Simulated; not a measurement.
# Li2MnBr4: exchange against strain, a fit and a prediction

One exchange coupling of Li2MnBr4 was computed for several values of isotropic strain. Fit a simple law to all rows but one, and predict the row left out.

Method: PBE with U = 4 eV on Mn d; plane-wave spin-polarised DFT, collinear, default PAW files, exchange couplings from one run's states.

In doubt: couplings from runs with rigid moments are approximate, which bears on exchange couplings and what follows from them.

### 1. Starting point

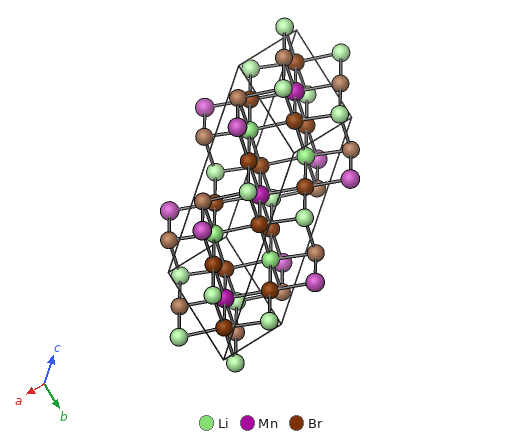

Start, viewed slightly off an axis; lithium green, manganese purple, bromine brown. Some periodic images of atoms are drawn too.

### 2. The reference run

input.yaml

```yaml
crystal:
  lattice:
    - [-2.760139, 2.760139, 5.488623]
    - [2.760139, -2.760139, 5.488623]
    - [5.520278, 5.520278, -10.977246]
  atoms:
    - { symbol: Li, position: [0.75, 0.25, 0.25] }
    - { symbol: Li, position: [0.75, 0.25, 0.75] }
    - { symbol: Li, position: [0.25, 0.75, 0.25] }
    - { symbol: Li, position: [0.25, 0.75, 0.75] }
    - { symbol: Mn, position: [0.5, 0.5, 0.0], spin: 4.5 }
    - { symbol: Mn, position: [0.5, 0.5, 0.5], spin: -4.5 }
    - { symbol: Br, position: [0.262574, 0.262574, 0.0] }
    - { symbol: Br, position: [0.262574, 0.262574, 0.5] }
    - { symbol: Br, position: [0.737426, 0.737426, 0.0] }
    - { symbol: Br, position: [0.737426, 0.737426, 0.5] }
    - { symbol: Br, position: [0.0, 0.5, 0.25] }
    - { symbol: Br, position: [0.0, 0.5, 0.75] }
    - { symbol: Br, position: [0.5, 0.0, 0.25] }
    - { symbol: Br, position: [0.5, 0.0, 0.75] }
magnetization:
  spin_polarized: true
kpoints:
  mp_grid: { grid: [8, 8, 4] }
  band_path:
    path:
      - [0.0, 0.0, 0.0]
      - [-0.5, -0.5, 1.0]
      - [-0.623553996, -0.376446004, 1.0]
      - [-0.376446004, 0.376446004, 0.0]
      - [0.0, 0.0, 0.0]
      - [0.0, 0.0, 0.5]
      - [-0.376446004, 0.376446004, 0.5]
    npoints: 11
hamiltonian:
  xc: pbe
  hubbard:
    sites: [{ species: Mn, l: d, u_eff: 4.0, starting_ns: occupation_matrices }]
    projectors: ortho-atomic
scf:
  occupations: { method: fermi_dirac, width: 0.1 }
  lower_state_search: "off"
output:
  write_bands: true
  eigenstates:
    nscf_kmesh: { grid: [10, 10, 5] }
    top_band: c98
    exchange_couplings: { magnetic: [{ species: Mn }], moments: rigid }
checkpoint:
  read: ground.run
```

On the command line:

```sh
$ dft run input.yaml --threads 4 --pin off --max-ram 8192MiB --backend cpu --events-out ev --progress --plain --runs-dir out
```

Numbers of over 12 decimals in the logs are rounded to 6 here.

The program printed:

```text
hamiltonian.hubbard.sites[].starting_ns: atoms 4, 5 take their starting occupation matrices from occupation_matrices, whose run converged
Engine: dft, aarch64-unknown-linux-gnu
Pseudopotentials: kind: paw
Pseudopotential: Li, paw, valence charge 3, recommended cutoff 420 eV (normal), Li.paw
Pseudopotential: Mn, paw, valence charge 15, recommended cutoff 420 eV (normal), Mn.paw
[...]
k-point 0 ↑: bands = [... 45 lower, 2.6798, 2.7434, 2.7434, 3.0044, 6.4945, 7.2134, 7.2832, 7.3231, ... 15 higher]
  k-point 1 ↑: bands = [... 45 lower, 2.4317, 2.7330, 2.7943, 2.9001, 6.8530, 7.2398, 7.2772, 7.3167, ... 15 higher]
  k-point 2 ↑: bands = [... 45 lower, 2.2026, 2.7194, 2.7199, 2.9336, 7.2164, 7.2711, 7.3030, 7.3102, ... 15 higher]
  k-point 54 ↓: bands = [... 45 lower, 2.1870, 2.6892, 2.7869, 2.9058, 7.1527, 7.1756, 7.2655, 7.3036, ... 15 higher]
Occupation matrices written to <dir>
[key lines of the parts left out:]
SCF converged after 3 iterations
Magnetization: 0.0000 μB (49.0000 up, 49.0000 down)
Free energy (F): -30897.264596 eV
Fermi energy:    4.878355 eV
```

The job ended after 5.8 min (4 threads of Arm Neoverse V1, shared host; peak memory 5.7 GiB; 23 min of CPU time).

The state is antiferromagnetic, the couplings are taken by the formula for rigid moments, and E = −Σ J_ij e_i·e_j over ordered pairs of unit vectors. The series follows the Mn–Mn pairs at 5.52 Å that are the strongest in this run. The other runs scale the cell and the atoms with it by 1 + ε, without relaxing, and converge the same order anew.

### 3. The series

| strain ε (%) | J (meV) | mean-field temperature (K) | largest moment (μB) | cheapest rotation on the mesh | gap |
| --- | --- | --- | --- | --- | --- |
| -4 | -5.275 | 159 | 4.38 | not negative | open |
| -2 | ? | ? | ? | ? | ? |
| 0 | -2.49 | 74.3 | 4.50 | not negative | open |
| +2 | -1.596 | 47.3 | 4.55 | not negative | open |

The cheapest rotation is the lowest energy of a small turn of the moments; a negative one marks a state that is not the lowest by its couplings. Wanted: J at strain ε = -2 %.

### 4. The fit

J is a net of several terms, and no law is assured; as a first guess try a power of the distance, |J| ∝ d^(−n), a straight line of ln|J| against ln(1 + ε): ln|J| = a + b ln(1 + ε), with n = −b.

| x = ln(1 + ε) | y = ln\|J\| | x − x̄ | y − ȳ | fit |
| --- | --- | --- | --- | --- |
| -0.04082 | 1.663 | -0.0338 | 0.649 | 1.674 |
| 0 | 0.9123 | 0.00701 | -0.102 | 0.8775 |
| 0.01980 | 0.4675 | 0.0268 | -0.547 | 0.4909 |

With x̄ = -0.007006 and ȳ = 1.014, least squares gives b = Σ(x − x̄)(y − ȳ)/Σ(x − x̄)² = -19.52 and a = ȳ − b x̄ = 0.8775. At x = -0.02020 the line gives y = 1.272, so J = -3.57 meV.

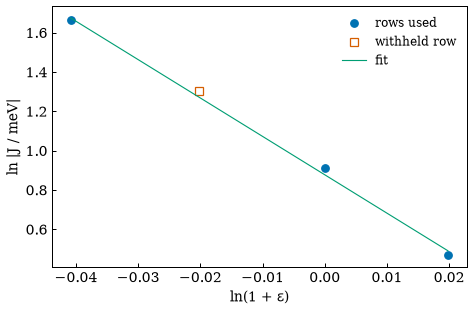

The straight-line fit, with the withheld run beside it.

### 5. Summary of results

| Quantity | Value |
| --- | --- |
| J predicted by the fit | -3.57 meV |
| J of the withheld run | -3.68 meV |
| mean-field temperature of the withheld run | 110 K |
| largest moment of the withheld run | 4.44 μB |
| its cheapest rotation and gap | not negative, open |

**Reading.** The fit predicts -3.57 meV, and the withheld run gave -3.68 meV: a miss of 3.0 %. The line holds the rows used within 4 % of J. In 4 of the 4 runs the program gave no Tyablikov temperature (mean unsettled).

To bear in mind: Leaving out the upper third of the empty bands moves the rigid couplings by up to 11 % in these runs, a measure of how firm the rows are. Computed site moments are counted inside spheres whose size follows the cell. Couplings at rigid moments can miss size and sign. Atoms were strained with the cell and not relaxed. Temperatures are mean-field values for classical spins, which lie above the model's own transition. Against total energies, these couplings put the other orders at 9.1 meV («antiferro q=(0,1/2,0) +−», self-consistent 8.8) and 20 meV («ferro +», self-consistent 20) a magnetic atom above «antiferro q=(0,0,1/2) +−» (free energies at a smearing of 0.1 eV; pairs out to 11.0 Å, the last 1 Å of which moves the sums by up to 0.0057 meV; q in fractions of the reciprocal vectors of the smallest cell). The cell is a computed entry of a database, at its computed volume; whether it is the phase that this substance takes at low temperature was not checked, so the results belong to this structure alone. Left out of this account: 3 Monte Carlo runs that failed a check (kept pairs that miss the full mean field or do not join the spins in all directions, a cold end out of equilibrium, or a doubtful anisotropy). The program's own search for lower states was off in the run that this rests on.

[Logs and program files are shortened in this print: banners, set-up blocks, solver, clock and traceback lines can be left out without a mark of their own.]

[Logs are printed without paths, hosts, clocks, repeated set-up lines and the standing remarks that a program may print on its own settings, such as how far it seeks lower states.]

[Hosts, paths, dates, database ids (printed as entryN), source tags and the programs' standing remarks are cut or masked in the printed files.]

[Where a cell is said to come from a database of computed structures, the database is the Materials Project.]
